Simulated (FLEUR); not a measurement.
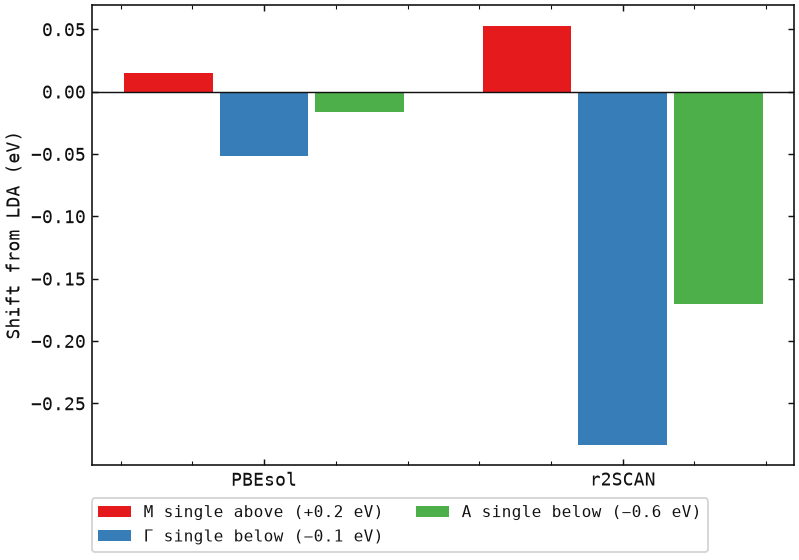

Levels near the Fermi level of Ti$_{3}$Se, space group P-6m2, 4 atoms in the cell (a = 3.197 Å, c = 7.943 Å (hexagonal axes)), a metal, by three methods on one cell, as shifts from LDA. Each level is counted from the Fermi level of its run and named by k point, degeneracy (spin aside) and side; the legend gives its LDA energy.

Question: Which method departs most from LDA, and how?

Answer: r2SCAN: it moves M single above by +0.05 eV, Γ single below by −0.28 eV and A single below by −0.17 eV. At these levels the other method stays within 0.05 eV of LDA.

| method | M single above (eV) | Γ single below (eV) | A single below (eV) |
| --- | --- | --- | --- |
| LDA | 0.18 | −0.10 | −0.61 |
| PBEsol | 0.20 | −0.15 | −0.63 |
| r2SCAN | 0.23 | −0.39 | −0.78 |

Settings. LDA: all-electron, 10×10×4 k mesh, Fermi-Dirac smearing of 0.05 eV (FLEUR MaX-R8.1 (later development tree)). PBEsol: all-electron, 10×10×4 k mesh, Fermi-Dirac smearing of 0.05 eV (FLEUR MaX-R8.1 (later development tree)). r2SCAN: all-electron, 10×10×4 k mesh, Fermi-Dirac smearing of 0.05 eV (FLEUR). No run carries moments or holds spin-orbit coupling.

Spin-orbit coupling is left out, which matters for Se. The cell comes from a database of computed structures, and whether it is the stable form of this composition wasn't checked. r2SCAN: the meta-GGA is that of a development version, with a GGA for the radial functions and cores and without core tails. The Fermi levels are those of this mesh and smearing.

Wall times with 4 atoms in the input: r2SCAN band structure, 6.9 min on one thread of Intel Xeon Platinum 8375C (Ice Lake); PBEsol single point, 11 min on one thread of Arm Neoverse V2; LDA band structure, 25 min on one thread of Intel Xeon at 2.5 GHz (Skylake/Cascade Lake). Launch command of the longest: `inpgen -f crystal.txt -profile fastHighL; fleur_MPI; fleur_MPI (bands)`. Each time covers all that its run computed. The hosts were shared with other jobs, which can slow a run.
